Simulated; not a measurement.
# SnH3 (doublet): PBE, BLYP, r2SCAN, B97M-V, PBE0, B3LYP, wB97M-V, B2PLYP over vertical spin and charge gaps, def2-QZVPP

Aim: run SnH3 (doublet) with these functionals over vertical spin and charge gaps, and hold them against the top wave-function level at the same points.

Computed with an electronic-structure code, Gaussian basis. Level: def2-QZVPP, all electrons in the functionals, frozen cores in the correlation of double hybrids and RPA.

The runs, in order: PBE, BLYP, r2SCAN, B97M-V, PBE0, B3LYP, wB97M-V, B2PLYP, at charge 0, doublet; charge 0, quartet; charge 1, singlet; charge 1, triplet.

8 further runs of the same task are left out: 8 set aside as unsound or not needed.

## 1. What is computed

The geometry is a PBE0/def2-TZVP stationary point (not a proven minimum). No spin-orbit coupling is included. Elements past krypton take def2 core potentials.

4 atoms, charge 0, spin multiplicity 2.

Atoms are counted from 1 here; the program's logs count them from 0.

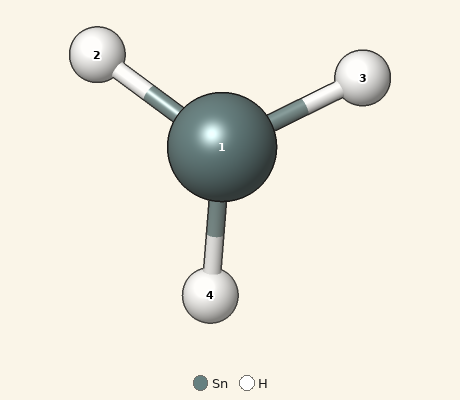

The structure; tin teal, hydrogen white; atoms are numbered from 1 in the order of the file.

As a file:

```xyz
4
charge 0, multiplicity 2
Sn    0.00005    0.00001   -0.01405
H     1.61703    0.01352    0.55683
H    -0.82310    1.39494    0.54927
H    -0.79936   -1.40899    0.54845
```

No dispersion term is added; B97M-V, wB97M-V hold VV10 nonlocal correlation. B3LYP takes the VWN-RPA correlation.

The geometry shown and the zero of energy belong to the point charge 0, doublet. The yardstick, RCCSD(T), and other wave-function levels (R restricted, U unrestricted, valence and pair active spaces) come from earlier runs.

## 2. PBE, charge 0, doublet

File in.yaml:

```yaml
crystal:
  periodic: [false, false, false]
  atoms:
    - {symbol: Sn, position_ang: [0.000046, 0.000005, -0.014048]}
    - {symbol: H, position_ang: [1.617032, 0.013522, 0.556831]}
    - {symbol: H, position_ang: [-0.823095, 1.394937, 0.549273]}
    - {symbol: H, position_ang: [-0.799363, -1.408992, 0.548448]}
basis:
  gaussian: {orbitals: "def2-QZVPP.json"}
magnetization: {spin_polarized: true, initial_magnetization: 1}
hamiltonian: {xc: {name: PBE}}
output: {orbitals: {seedname: orbitals}}
```

Launch:

```console
> dft run in.yaml --threads 1 --pin off --events-out ev --progress --plain --max-ram 2393MiB
```

Log (excerpt; [...] marks lines left out):

```text
Functional definition: PBE
  name "PBE"
  cite "Perdew, Burke & Ernzerhof, Phys. Rev. Lett. 77, 3865 (1996) doi:10.1103/PhysRevLett.77.3865"
  parent pbe
[...]
603 factors; their error is unknown
[...]
mean field -5878.46755768 eV, -216.0296981764 hartree, gradient 2.3e-5 eV, S^2 0.751476; 0 other end points of the search recorded, 0 dependent functions left out
reference -5878.46761033 eV, -216.0297001110 hartree; 13, 12 occupied and 159, 160 virtual orbitals, 603 factors
Total energy: -5878.46761033 eV, -216.0297001110 hartree
```

It took 3.6 s on 1 thread of Arm Neoverse V2, shared host.

From the report: ⟨S²⟩ of the determinant 0.751 (pure doublet: 0.75).

## 3. PBE, charge 0, quartet

in.yaml, as its differences from that of step 2:

```diff
@@ -9,3 +9,3 @@
   gaussian: {orbitals: "def2-QZVPP.json"}
-magnetization: {spin_polarized: true, initial_magnetization: 1}
+magnetization: {spin_polarized: true, initial_magnetization: 3}
 hamiltonian: {xc: {name: PBE}}
```

The command is unchanged.

Log (excerpt; [...] marks lines left out):

```text
Functional definition: PBE
  name "PBE"
  cite "Perdew, Burke & Ernzerhof, Phys. Rev. Lett. 77, 3865 (1996) doi:10.1103/PhysRevLett.77.3865"
  parent pbe
[...]
603 factors; their error is unknown
[...]
mean field -5871.77617326 eV, -215.7837943344 hartree, gradient 4.0e-6 eV, S^2 3.753376; 15 other end points of the search recorded, 0 dependent functions left out
reference -5871.77623072 eV, -215.7837964460 hartree; 14, 11 occupied and 158, 161 virtual orbitals, 603 factors
Total energy: -5871.77623072 eV, -215.7837964460 hartree
```

Wall time 39 s (1 thread of Arm Neoverse V2, shared host); peak memory 0.3 GiB.

From the report: ⟨S²⟩ of the determinant 3.753 (pure quartet: 3.75).

From charge 0, doublet: +645.6 kJ/mol.

## 4. PBE, charge 1, singlet

in.yaml, as its differences from that of step 3:

```diff
@@ -9,3 +9,3 @@
   gaussian: {orbitals: "def2-QZVPP.json"}
-magnetization: {spin_polarized: true, initial_magnetization: 3}
+total_charge: 1
 hamiltonian: {xc: {name: PBE}}
```

Launched as before.

Log (excerpt; [...] marks lines left out):

```text
Functional definition: PBE
  name "PBE"
  cite "Perdew, Burke & Ernzerhof, Phys. Rev. Lett. 77, 3865 (1996) doi:10.1103/PhysRevLett.77.3865"
  parent pbe
[...]
603 factors; their error is unknown
[...]
mean field -5870.14359696 eV, -215.7237982621 hartree, gradient 1.6e-5 eV, S^2 0.000000; 0 other end points of the search recorded, 0 dependent functions left out
reference -5870.14363531 eV, -215.7237996715 hartree; 12, 12 occupied and 160, 160 virtual orbitals, 603 factors
Total energy: -5870.14363531 eV, -215.7237996715 hartree
```

It took 2 s on 1 thread of Arm Neoverse V2, shared host.

From charge 0, doublet: +803.1 kJ/mol.

## 5. PBE, charge 1, triplet

in.yaml, as its differences from that of step 4:

```diff
@@ -10,2 +10,3 @@
 total_charge: 1
+magnetization: {spin_polarized: true, initial_magnetization: 2}
 hamiltonian: {xc: {name: PBE}}
```

The command is unchanged.

Log (excerpt; [...] marks lines left out):

```text
Functional definition: PBE
  name "PBE"
  cite "Perdew, Burke & Ernzerhof, Phys. Rev. Lett. 77, 3865 (1996) doi:10.1103/PhysRevLett.77.3865"
  parent pbe
[...]
603 factors; their error is unknown
[...]
mean field -5867.25854925 eV, -215.6177747142 hartree, gradient 4.5e-6 eV, S^2 2.005112; 5 other end points of the search recorded, 0 dependent functions left out
reference -5867.25859399 eV, -215.6177763584 hartree; 13, 11 occupied and 159, 161 virtual orbitals, 603 factors
Total energy: -5867.25859399 eV, -215.6177763584 hartree
```

Run time: 16 s. Hardware: 1 thread of Arm Neoverse V2, shared host; peak memory 0.26 GiB.

From the report: ⟨S²⟩ of the determinant 2.005 (pure triplet: 2.00).

From charge 0, doublet: +1081.5 kJ/mol.

## 6. BLYP, charge 0, doublet

in.yaml, as its differences from that of step 5:

```diff
@@ -9,5 +9,3 @@
   gaussian: {orbitals: "def2-QZVPP.json"}
-total_charge: 1
-magnetization: {spin_polarized: true, initial_magnetization: 2}
-hamiltonian: {xc: {name: PBE}}
-output: {orbitals: {seedname: orbitals}}
+magnetization: {spin_polarized: true, initial_magnetization: 1}
+hamiltonian: {xc: {name: BLYP}}
```

Same command.

Log (excerpt; [...] marks lines left out):

```text
Functional definition: BLYP
  name "BLYP"
  cite "Becke, Phys. Rev. A 38, 3098 (1988) doi:10.1103/PhysRevA.38.3098"
  cite "Lee, Yang & Parr, Phys. Rev. B 37, 785 (1988) doi:10.1103/PhysRevB.37.785"
[...]
603 factors; their error is unknown
[...]
mean field -5877.17144277 eV, -215.9820668321 hartree, gradient 3.3e-5 eV, S^2 0.750943; 0 other end points of the search recorded, 0 dependent functions left out
reference -5877.17176313 eV, -215.9820786050 hartree; 13, 12 occupied and 159, 160 virtual orbitals, 603 factors
Total energy: -5877.17176313 eV, -215.9820786050 hartree
```

Wall time 3.8 s (1 thread of Arm Neoverse V2, shared host).

From the report: ⟨S²⟩ of the determinant 0.751 (pure doublet: 0.75).

## 7. BLYP, charge 0, quartet

in.yaml, as its differences from that of step 6:

```diff
@@ -9,3 +9,3 @@
   gaussian: {orbitals: "def2-QZVPP.json"}
-magnetization: {spin_polarized: true, initial_magnetization: 1}
+magnetization: {spin_polarized: true, initial_magnetization: 3}
 hamiltonian: {xc: {name: BLYP}}
```

Same command.

Log (excerpt; [...] marks lines left out):

```text
Functional definition: BLYP
  name "BLYP"
  cite "Becke, Phys. Rev. A 38, 3098 (1988) doi:10.1103/PhysRevA.38.3098"
  cite "Lee, Yang & Parr, Phys. Rev. B 37, 785 (1988) doi:10.1103/PhysRevB.37.785"
[...]
603 factors; their error is unknown
[...]
mean field -5870.38851469 eV, -215.7327988227 hartree, gradient 5.5e-6 eV, S^2 3.754238; 15 other end points of the search recorded, 0 dependent functions left out
reference -5870.38883465 eV, -215.7328105810 hartree; 14, 11 occupied and 158, 161 virtual orbitals, 603 factors
Total energy: -5870.38883465 eV, -215.7328105810 hartree
```

Wall time 45 s (1 thread of Arm Neoverse V2, shared host); peak memory 0.33 GiB.

From the report: ⟨S²⟩ of the determinant 3.754 (pure quartet: 3.75).

From charge 0, doublet: +654.5 kJ/mol.

## 8. BLYP, charge 1, singlet

in.yaml, as its differences from that of step 7:

```diff
@@ -9,3 +9,3 @@
   gaussian: {orbitals: "def2-QZVPP.json"}
-magnetization: {spin_polarized: true, initial_magnetization: 3}
+total_charge: 1
 hamiltonian: {xc: {name: BLYP}}
```

Launched as before.

Log (excerpt; [...] marks lines left out):

```text
Functional definition: BLYP
  name "BLYP"
  cite "Becke, Phys. Rev. A 38, 3098 (1988) doi:10.1103/PhysRevA.38.3098"
  cite "Lee, Yang & Parr, Phys. Rev. B 37, 785 (1988) doi:10.1103/PhysRevB.37.785"
[...]
603 factors; their error is unknown
[...]
mean field -5868.94308733 eV, -215.6796803468 hartree, gradient 1.2e-5 eV, S^2 0.000000; 0 other end points of the search recorded, 0 dependent functions left out
reference -5868.94337601 eV, -215.6796909557 hartree; 12, 12 occupied and 160, 160 virtual orbitals, 603 factors
Total energy: -5868.94337601 eV, -215.6796909557 hartree
```

Run time: 2.4 s. Hardware: 1 thread of Arm Neoverse V2, shared host.

From charge 0, doublet: +793.9 kJ/mol.

## 9. BLYP, charge 1, triplet

in.yaml, as its differences from that of step 8:

```diff
@@ -10,2 +10,3 @@
 total_charge: 1
+magnetization: {spin_polarized: true, initial_magnetization: 2}
 hamiltonian: {xc: {name: BLYP}}
```

Same command.

Log (excerpt; [...] marks lines left out):

```text
Functional definition: BLYP
  name "BLYP"
  cite "Becke, Phys. Rev. A 38, 3098 (1988) doi:10.1103/PhysRevA.38.3098"
  cite "Lee, Yang & Parr, Phys. Rev. B 37, 785 (1988) doi:10.1103/PhysRevB.37.785"
[...]
603 factors; their error is unknown
[...]
mean field -5866.02809767 eV, -215.5725564528 hartree, gradient 1.0e-6 eV, S^2 2.005510; 4 other end points of the search recorded, 0 dependent functions left out
reference -5866.02838843 eV, -215.5725671381 hartree; 13, 11 occupied and 159, 161 virtual orbitals, 603 factors
Total energy: -5866.02838843 eV, -215.5725671381 hartree
```

Wall time 20 s (1 thread of Arm Neoverse V2, shared host); peak memory 0.29 GiB.

From the report: ⟨S²⟩ of the determinant 2.006 (pure triplet: 2.00).

From charge 0, doublet: +1075.2 kJ/mol.

## 10. r2SCAN, charge 0, doublet

in.yaml, as its differences from that of step 9:

```diff
@@ -9,4 +9,3 @@
   gaussian: {orbitals: "def2-QZVPP.json"}
-total_charge: 1
-magnetization: {spin_polarized: true, initial_magnetization: 2}
-hamiltonian: {xc: {name: BLYP}}
+magnetization: {spin_polarized: true, initial_magnetization: 1}
+hamiltonian: {xc: {name: r2SCAN}}
```

Launched as before.

Log (excerpt; [...] marks lines left out):

```text
Functional definition: r2SCAN
  name "r2SCAN"
  cite "Furness, Kaplan, Ning, Perdew & Sun, J. Phys. Chem. Lett. 11, 8208 (2020) doi:10.1021/acs.jpclett.0c02405"
  cite "Furness, Kaplan, Ning, Perdew & Sun, J. Phys. Chem. Lett. 11, 9248 (2020) doi:10.1021/acs.jpclett.0c03077"
  parent r2scan
[...]
603 factors; their error is unknown
[...]
mean field -5880.97670391 eV, -216.1219075995 hartree, gradient 3.2e-5 eV, S^2 0.753322; 0 other end points of the search recorded, 0 dependent functions left out
reference -5880.97672498 eV, -216.1219083740 hartree; 13, 12 occupied and 159, 160 virtual orbitals, 603 factors
Total energy: -5880.97672498 eV, -216.1219083740 hartree
```

Run time: 7.5 s. Hardware: 1 thread of Arm Neoverse V2, shared host.

From the report: ⟨S²⟩ of the determinant 0.753 (pure doublet: 0.75).

## 11. r2SCAN, charge 0, quartet

in.yaml, as its differences from that of step 10:

```diff
@@ -9,3 +9,3 @@
   gaussian: {orbitals: "def2-QZVPP.json"}
-magnetization: {spin_polarized: true, initial_magnetization: 1}
+magnetization: {spin_polarized: true, initial_magnetization: 3}
 hamiltonian: {xc: {name: r2SCAN}}
```

Same command.

Log (excerpt; [...] marks lines left out):

```text
Functional definition: r2SCAN
  name "r2SCAN"
  cite "Furness, Kaplan, Ning, Perdew & Sun, J. Phys. Chem. Lett. 11, 8208 (2020) doi:10.1021/acs.jpclett.0c02405"
  cite "Furness, Kaplan, Ning, Perdew & Sun, J. Phys. Chem. Lett. 11, 9248 (2020) doi:10.1021/acs.jpclett.0c03077"
  parent r2scan
[...]
603 factors; their error is unknown
[...]
mean field -5874.16576783 eV, -215.8716103153 hartree, gradient 7.0e-6 eV, S^2 3.757457; 9 other end points of the search recorded, 0 dependent functions left out
reference -5874.16579568 eV, -215.8716113385 hartree; 14, 11 occupied and 158, 161 virtual orbitals, 603 factors
Total energy: -5874.16579568 eV, -215.8716113385 hartree
```

Wall time 82 s (1 thread of Arm Neoverse V2, shared host); peak memory 0.38 GiB.

From the report: ⟨S²⟩ of the determinant 3.757 (pure quartet: 3.75).

From charge 0, doublet: +657.2 kJ/mol.

## 12. r2SCAN, charge 1, singlet

in.yaml, as its differences from that of step 11:

```diff
@@ -9,3 +9,3 @@
   gaussian: {orbitals: "def2-QZVPP.json"}
-magnetization: {spin_polarized: true, initial_magnetization: 3}
+total_charge: 1
 hamiltonian: {xc: {name: r2SCAN}}
```

Same command.

Log (excerpt; [...] marks lines left out):

```text
Functional definition: r2SCAN
  name "r2SCAN"
  cite "Furness, Kaplan, Ning, Perdew & Sun, J. Phys. Chem. Lett. 11, 8208 (2020) doi:10.1021/acs.jpclett.0c02405"
  cite "Furness, Kaplan, Ning, Perdew & Sun, J. Phys. Chem. Lett. 11, 9248 (2020) doi:10.1021/acs.jpclett.0c03077"
  parent r2scan
[...]
603 factors; their error is unknown
[...]
mean field -5872.46028560 eV, -215.8089349991 hartree, gradient 4.6e-5 eV, S^2 0.000000; 0 other end points of the search recorded, 0 dependent functions left out
reference -5872.46029675 eV, -215.8089354091 hartree; 12, 12 occupied and 160, 160 virtual orbitals, 603 factors
Total energy: -5872.46029675 eV, -215.8089354091 hartree
```

Wall time 4.1 s (1 thread of Arm Neoverse V2, shared host).

From charge 0, doublet: +821.7 kJ/mol.

## 13. r2SCAN, charge 1, triplet

in.yaml, as its differences from that of step 12:

```diff
@@ -10,2 +10,3 @@
 total_charge: 1
+magnetization: {spin_polarized: true, initial_magnetization: 2}
 hamiltonian: {xc: {name: r2SCAN}}
```

Launched as before.

Log (excerpt; [...] marks lines left out):

```text
Functional definition: r2SCAN
  name "r2SCAN"
  cite "Furness, Kaplan, Ning, Perdew & Sun, J. Phys. Chem. Lett. 11, 8208 (2020) doi:10.1021/acs.jpclett.0c02405"
  cite "Furness, Kaplan, Ning, Perdew & Sun, J. Phys. Chem. Lett. 11, 9248 (2020) doi:10.1021/acs.jpclett.0c03077"
  parent r2scan
[...]
603 factors; their error is unknown
[...]
mean field -5869.68356412 eV, -215.7068923669 hartree, gradient 8.3e-6 eV, S^2 2.011300; 6 other end points of the search recorded, 0 dependent functions left out
reference -5869.68357871 eV, -215.7068929031 hartree; 13, 11 occupied and 159, 161 virtual orbitals, 603 factors
Total energy: -5869.68357871 eV, -215.7068929031 hartree
```

Wall time 40 s (1 thread of Arm Neoverse V2, shared host); peak memory 0.34 GiB.

From the report: ⟨S²⟩ of the determinant 2.011 (pure triplet: 2.00).

From charge 0, doublet: +1089.6 kJ/mol.

(Continued in part 2 of 3.)
